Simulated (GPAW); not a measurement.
# Al: what the fields show

```
Al
1.0
     0.00000   -2.02398   -2.02398
    -2.02398    0.00000   -2.02398
     2.02398    2.02398   -4.04796
Al
2
Direct
  0.49951 0.50022 0.50041
  0.00049 0.99978 0.99959
```

Space group Fm-3m.

All numbers below come from Kohn-Sham DFT of a periodic cell, PBEsol, PAW data sets made by gpaw-setup for the functional (GPAW 26.7.0).

The density is the valence pseudo-density of a PAW calculation; it isn't the true density close to the nuclei.

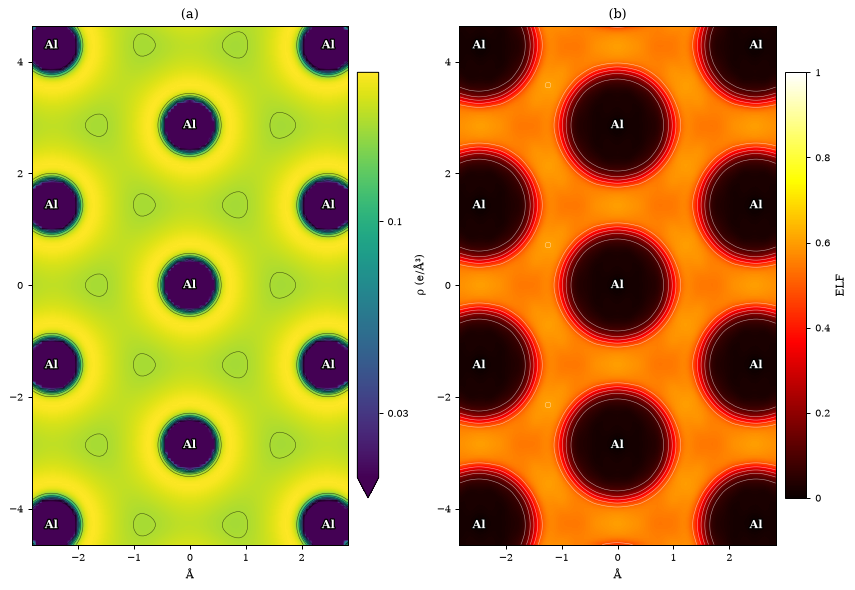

Figure 1. (a) valence electron density; (b) electron localisation function on the (110) plane of the calculation cell.

Q: Read the bonding off the picture.

A: Atoms in the plane: Al.
Al–Al (2.86 Å): ρ is about 0.2 e/Å³ halfway; the ELF reaches about 0.60 near the midpoint.
Between the atoms the lowest density in this plane is 0.18 e/Å³.

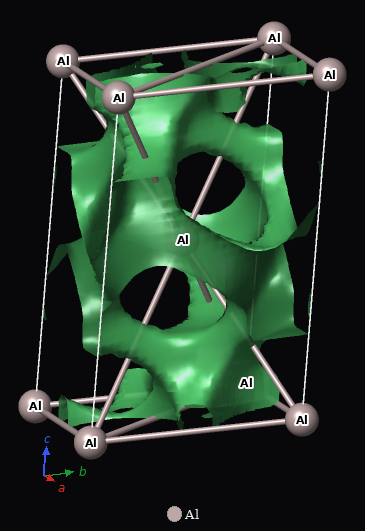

Figure 2. Isosurface of the electron localisation function at 0.55 (green), seen slightly off an axis. Core shells and regions of very low density are left out. Sticks mark near contacts.

Q: Where are the electrons localised?

A: At this value the surface marks out one network that runs through the whole crystal, counted in one cell of 2 atoms. Regions shared between cells count once. There are no localised bonds or lone pairs at this value.

Timing: the PBEsol relaxation behind this (2 atoms in its input) took 14 min on one thread of Arm Neoverse N1. The host was shared with other jobs.
